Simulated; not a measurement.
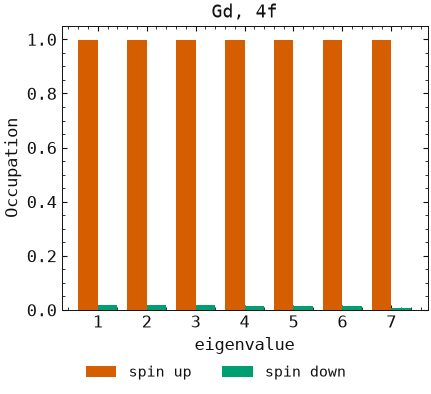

Eigenvalues of the local occupation matrix of the f shell (Löwdin-orthogonalised atomic projectors).

The material is GdLuAl4, space group F-43m (No. 216), 6 atoms in the cell.

Method: DFT PBEsol, scalar-relativistic, plane waves, PAW, spin-polarised, 4×4×4 k mesh, 420 eV cutoff.

> What configuration do these occupations show?

Counting eigenvalues over 0.6 as filled, Gd has 7 filled f states (f⁷), 7 up and 0 down; the eigenvalues sum to 7.1.

The run may have settled in a state above the lowest, so this need not be the ground state. The k mesh is coarse for this system. Spin-orbit coupling is left out, which matters for Lu and Gd. Open shells can settle in several states, and this one need not be the lowest.

Cost: the PBEsol single point behind this (6 atoms in its input) needed 3.1 s on 8 threads of Arm Neoverse V2, with a peak memory of 0.52 GiB. The host was shared, so the time is rough. The program was a development build.
